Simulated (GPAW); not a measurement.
# Energy loss in WS₂ at growing momentum

Tungstenite (WS₂), hexagonal, space group P6₃/mmc (No. 194), a = 3.180 Å and c = 12.500 Å. GPAW computed the loss function with LDA in the random-phase approximation, with local fields, on 12 × 12 × 3 k-points and with Lorentzian lines of 0.30 eV full width. Each curve belongs to one momentum that the fast electron hands over, and is widened by a Gaussian of 0.8 eV, much as a spectrometer would do.

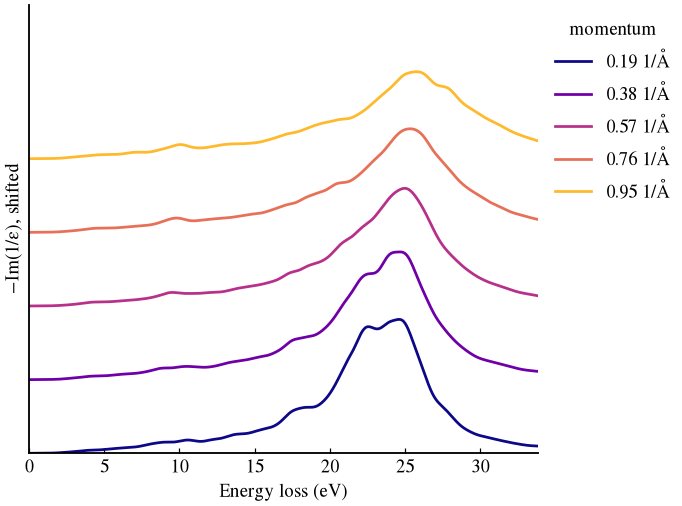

```
momentum (1/Å)  highest point (eV)  its height
          0.19                24.6        2.90
          0.38                24.7        2.77
          0.57                25.0        2.55
          0.76                25.4        2.24
          0.95                25.8        1.88
```

The highest point moves up with momentum, from 24.6 to 25.8 eV. Its height falls with each step. The momentum lies across the main axis.

Small ripples in the curves can come from the mesh.

Wall times in the study that this comes from, which may hold more runs than are used here (GPAW, LDA, WS2, 6 atoms, cutoff 500 eV), all on 1 thread of Arm Neoverse V1, shared host:

| run | k-mesh | local-field cutoff | wall time |
| --- | --- | --- | --- |
| SCF | 9×9×2 | – | 54 s |
| states at fixed density | 12×12×3 | – | 14 min |
| loss spectrum | 12×12×3 | 50 eV | 17 min |

Each time is that of one step. Some steps read the files of earlier runs, which need not all be listed here.
